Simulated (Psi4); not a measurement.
# O2 (SMILES O=O), step by step

We compute a structure relaxation (UTPSS-D4/pcseg-1), then vibrational wavenumbers of O2. 

Program for the calculation: Psi4 1.11.

**The experiment to reproduce.**

From Huber and Herzberg, Constants of Diatomic Molecules, for the gas: bond length 1.20752 Å.

The results are compared with them further down.

## 1. The structure to begin with

O2 has 2 atoms, charge 0, and is taken as a triplet. SMILES: `O=O`. All atoms were displaced at random from a relaxed shape. The run starts from this shape.

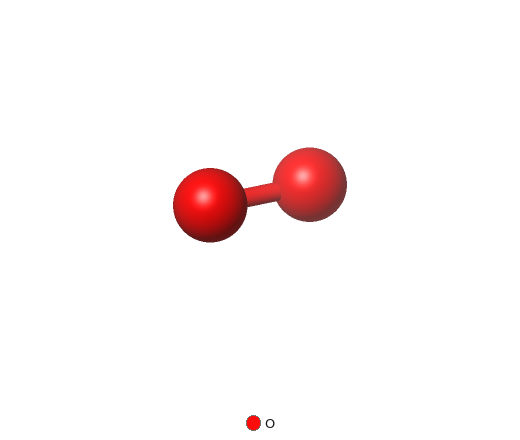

Viewed from a chosen angle; oxygen red.

## 2. A geometry optimisation at UTPSS-D4/pcseg-1 (density fitting) (run 1)

Input file o2.xyz:

```xyz
2
O2
O      0.471525    -0.069283     0.237958
O     -0.556515     0.150869    -0.237126
```

Input file o2_ase.py:

```python
import numpy as np
from ase.calculators.psi4 import Psi4
from ase.io import read
from ase.optimize import BFGS

a = read('o2.xyz')
calc = Psi4(atoms=a, method='tpss-d4', basis='pcseg-1', memory='1600MB', num_threads=1, charge=0, multiplicity=3, label='psi4-calc', reference='uks')
a.calc = calc

opt = BFGS(a)
done = opt.run(fmax=0.05, steps=40)
print('converged:', done)
for s, p in zip(a.symbols, a.positions):
    print(f'{s:2s} {p[0]:12.6f} {p[1]:12.6f} {p[2]:12.6f}')
```

Launch:

```bash
python o2_ase.py
```

psi4-calc.dat (excerpt; [...] marks lines left out):

```text
[...]
  Running in c1 symmetry.
[...]
  Nuclear repulsion =   27.584490576400736
[...]
  Multiplicity = 3
[...]
  Nalpha       = 9
  Nbeta        = 7
[...]
    Number of basis functions: 28
[...]
   @DF-UKS iter   1:  -150.29661380297347   -3.01089e-01   8.02691e-03 ADIIS/DIIS
[...]
   @DF-UKS iter   8:  -150.31748942961940   -2.55795e-13   1.66577e-09 DIIS
[...]
   @S^2 Observed:                2.004835922E+00
[...]
    Orbital Energies [Eh]
    ---------------------
    Alpha Occupied:
       1A    -19.030016     2A    -19.029852     3A     -1.220156
       4A     -0.781665     5A     -0.499214     6A     -0.499214
       7A     -0.495173     8A     -0.260344     9A     -0.260344
    Alpha Virtual:
      10A      0.122407    11A      0.623426    12A      0.675610
      13A      0.675610    14A      0.753073    15A      0.781885
      16A      0.781885    17A      0.914035    18A      1.529953
      19A      1.704156    20A      1.704156    21A      1.875922
      22A      1.875924    23A      2.203542    24A      2.203543
      25A      2.481159    26A      2.834321    27A      2.834321
[...]
  @DF-UKS Final Energy:  -150.31748942961940
   => Energetics <=
    Nuclear Repulsion Energy =             27.5844905764007358
    One-Electron Energy =                -260.8808176690688470
    Two-Electron Energy =                 100.0204729491559874
    DFT Exchange-Correlation Energy =     -17.0412548214627684
    Empirical Dispersion Energy =          -0.0003804646444988
    VV10 Nonlocal Energy =                  0.0000000000000000
    Total Energy =                       -150.3174894296193997
  UHF NO Occupations:
  HONO-2 :    7  A 1.9992054
  HONO-1 :    8  A 1.0000000
[...]
 Multipole Moments:
 ------------------------------------------------------------------------------------
     Multipole            Electronic (a.u.)      Nuclear  (a.u.)        Total (a.u.)
 ------------------------------------------------------------------------------------
 L = 1.  Multiply by 2.5417464519 to convert [e a0] to [Debye]
 Dipole X            :          0.0000002            0.0000000            0.0000002
 Dipole Y            :         -0.0000000            0.0000000           -0.0000000
 Dipole Z            :          0.0000001            0.0000000            0.0000001
 Magnitude           :                                                    0.0000002
[...]
  -Total Gradient:
     Atom            X                  Y                   Z
    ------   -----------------  -----------------  -----------------
       1        0.000201737646    -0.000043201573     0.000093228205
       2       -0.000201737646     0.000043201573    -0.000093228204
[...]
```

Standard output:

```text
Step     Time          Energy          fmax
BFGS:    0 hh:mm:ss    -4090.118335        6.794329
BFGS:    1 hh:mm:ss    -4089.967890        5.465271
BFGS:    2 hh:mm:ss    -4090.310817        2.072006
BFGS:    3 hh:mm:ss    -4090.333876        1.430538
BFGS:    4 hh:mm:ss    -4090.347025        0.167528
BFGS:    5 hh:mm:ss    -4090.347231        0.011642
converged: True
O      0.504522    -0.076349     0.253207
O     -0.589512     0.157935    -0.252375
```

It took 13 s on 1 thread of Intel Xeon 6975P-C (Granite Rapids), shared host; peak memory 0.34 GiB.

The path in brief:

```tsv
step	energy from the first frame kept (eV)	largest force (eV/Å)
0	0.0000	6.7943
1	0.1504	5.4653
2	-0.1925	2.0720
3	-0.2155	1.4305
4	-0.2287	0.1675
5	-0.2289	0.0116
```

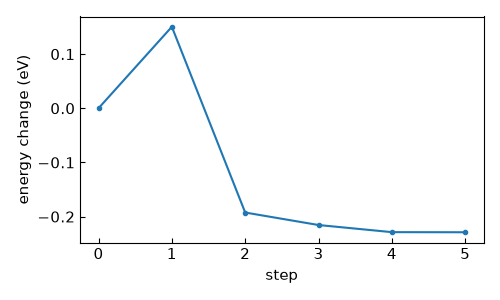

Energy along the run.

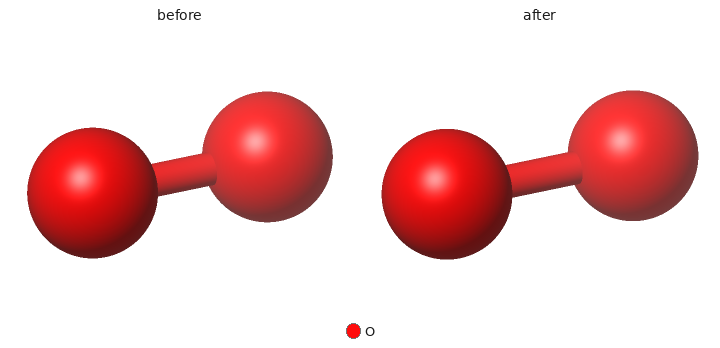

Before and after, at one scale.

After the run. Bond lengths: O1–O2 1.228 Å.

## 3. The harmonic vibrations at UTPSS-D4/pcseg-1 (density fitting) (run 2)

Input file o2.xyz:

```xyz
2
O2
O      0.504522    -0.076349     0.253207
O     -0.589512     0.157935    -0.252375
```

Input file o2_ase.py:

```python
import numpy as np
from ase.calculators.psi4 import Psi4
from ase.io import read
from ase.vibrations import Vibrations

mol = read('o2.xyz')
calc = Psi4(atoms=mol, method='tpss-d4', basis='pcseg-1', memory='1600MB', num_threads=1, charge=0, multiplicity=3, label='o2', reference='uks')
mol.calc = calc

vib = Vibrations(mol, delta=0.01)
vib.run()
vib.summary()
```

Launch:

```bash
python o2_ase.py
```

o2.dat (excerpt; [...] marks lines left out):

```text
[...]
  Running in c1 symmetry.
[...]
  Nuclear repulsion =   27.676556926267700
[...]
  Multiplicity = 3
[...]
  Nalpha       = 9
  Nbeta        = 7
[...]
    Number of basis functions: 28
[...]
   @DF-UKS iter   1:  -150.29637462459678   -2.93697e-01   8.07083e-03 ADIIS/DIIS
[...]
   @DF-UKS iter   8:  -150.31746984738595   -1.42109e-13   1.54986e-09 DIIS
[...]
   @S^2 Observed:                2.004821573E+00
[...]
  @DF-UKS Final Energy:  -150.31746984738595
   => Energetics <=
    Nuclear Repulsion Energy =             27.6765569262677005
    One-Electron Energy =                -261.0577350630146043
    Two-Electron Energy =                 100.1089228961611184
    DFT Exchange-Correlation Energy =     -17.0448341332935414
    Empirical Dispersion Energy =          -0.0003804735066375
    VV10 Nonlocal Energy =                  0.0000000000000000
    Total Energy =                       -150.3174698473859507
  UHF NO Occupations:
  HONO-2 :    7  A 1.9992090
  HONO-1 :    8  A 1.0000000
[...]
 Multipole Moments:
 ------------------------------------------------------------------------------------
     Multipole            Electronic (a.u.)      Nuclear  (a.u.)        Total (a.u.)
 ------------------------------------------------------------------------------------
 L = 1.  Multiply by 2.5417464519 to convert [e a0] to [Debye]
 Dipole X            :         -0.0000001            0.0000000           -0.0000001
 Dipole Y            :          0.0000000            0.0000000            0.0000000
 Dipole Z            :         -0.0000000           -0.0000000           -0.0000000
 Magnitude           :                                                    0.0000001
[...]
  -Total Gradient:
     Atom            X                  Y                   Z
    ------   -----------------  -----------------  -----------------
       1       -0.004806186529     0.001029229992    -0.002177134842
       2        0.004806186529    -0.001029229992     0.002177134841
[...]
```

The script printed:

```text
---------------------
  #    meV     cm^-1
---------------------
  0    0.0i      0.0i
  1    0.0       0.0
  2    0.0       0.0
  3    1.4      11.3
  4    2.3      18.8
  5  190.6    1537.1
---------------------
Zero-point energy: 0.097 eV
```

Wall time 25 s (1 thread of Intel Xeon 6975P-C (Granite Rapids), shared host); peak memory 0.41 GiB.

## 4. What came out

```
                                                   quantity          value
           run 1, UTPSS-D4/pcseg-1: total energy at the end  -150.31749 Eh
                     run 1, UTPSS-D4/pcseg-1: dipole moment         0.00 D
run 1, UTPSS-D4/pcseg-1: HOMO energy (highest over α and β)       -7.08 eV
 run 1, UTPSS-D4/pcseg-1: LUMO energy (lowest over α and β)       -4.43 eV
                       run 1, UTPSS-D4/pcseg-1: bond length        1.228 Å
                 run 1, UTPSS-D4/pcseg-1: dispersion energy   -1.00 kJ/mol
                              run 1, UTPSS-D4/pcseg-1: ⟨S²⟩          2.005
```

What this shows: The optimisation (run 1, UTPSS-D4/pcseg-1) took 5 steps and changed the energy by -0.229 eV. The measured bond length is 1.208 Å (Huber and Herzberg, Constants of Diatomic Molecules); the computed value is 0.020 Å (1.7 %) too high.
